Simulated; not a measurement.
## Single-point calculation of C$_{2}$H$_{4}$BSi (charge +1)

System: C$_{2}$H$_{4}$BSi, charge +1.
Method: RKS r2SCAN-D4/def2-TZVPP.

The geometry comes from this level: PBE0-D4/def2-TZVP.

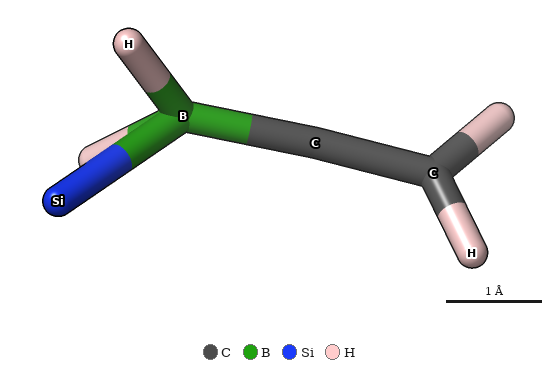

Fig. 1: The structure as given in the input (stick view, seen at a tilt).

**Input**
```yaml
crystal:
  periodic: [false, false, false]
  atoms:
    - {symbol: C, position_ang: [0.665380, 1.025043, -1.528924]}
    - {symbol: C, position_ang: [0.014237, 0.529986, -0.538134]}
    - {symbol: B, position_ang: [-0.643620, -0.086168, 0.565058]}
    - {symbol: Si, position_ang: [-0.152436, -1.637836, 1.511524]}
    - {symbol: H, position_ang: [0.304237, 1.931205, -2.018240]}
    - {symbol: H, position_ang: [-0.448300, 0.137539, 1.797530]}
    - {symbol: H, position_ang: [-1.536415, -0.985192, 0.521734]}
    - {symbol: H, position_ang: [1.579904, 0.576644, -1.914184]}
basis:
  gaussian: {orbitals: def2-TZVPP}
total_charge: 1
hamiltonian: {xc: r2scan, dispersion: d4}
```

Launch command:
```bash
dft run in.yaml --threads 2 --pin off --events-out ev --progress --plain --max-ram 4352MiB
```

**The program's output**
```
Functional definition: r2SCAN
  name "r2SCAN"
  cite "Furness, Kaplan, Ning, Perdew & Sun, J. Phys. Chem. Lett. 11, 8208 (2020) doi:10.1021/acs.jpclett.0c02405"
  cite "Furness, Kaplan, Ning, Perdew & Sun, J. Phys. Chem. Lett. 11, 9248 (2020) doi:10.1021/acs.jpclett.0c03077"
  parent r2scan
  parameter k0 = 0.174
  parameter k1 = 0.065
  parameter a1 = 4.9479
  exchange = r2scan_x(k0 = k0, k1 = k1, a1 = a1)
  correlation = r2scan_c
1053 factors; their error is unknown
mean field evaluation 1: about -10644.4787 eV, gradient 1.0e2 eV
mean field evaluation 2: about -10136.3125 eV, gradient 3.2e2 eV
mean field evaluation 4: about -10670.7830 eV, gradient 5.7e1 eV
mean field evaluation 8: about -10680.6449 eV, gradient 4.6e-1 eV
mean field evaluation 16: about -10680.6179 eV, gradient 7.0e-4 eV
mean field -10680.61790889 eV, -392.5054685690 hartree, gradient 6.0e-5 eV, S^2 0.000000; 0 other end points of the search recorded, 0 dependent functions left out
reference -10680.61792135 eV, -392.5054690269 hartree; 17, 17 occupied and 174, 174 virtual orbitals, 1053 factors
Total energy: -10680.64999233 eV, -392.5066476135 hartree
```

**Summary**

```json
{"quantity": "outcome", "value": "converged"}
{"quantity": "total energy", "value": "−10680.6500 eV"}
{"quantity": "mean-field energy", "value": "−10680.6179 eV"}
{"quantity": "dispersion energy", "value": "−0.0321 eV"}
{"quantity": "SCF solution under orbital rotations", "value": "stable"}
{"quantity": "hardware", "value": "2 threads of Intel Xeon, 15 GiB of memory available, shared host"}
{"quantity": "wall time", "value": "2.2 s (CPU time 4.2 s)"}
{"quantity": "peak memory", "value": "0.22 GiB"}
```
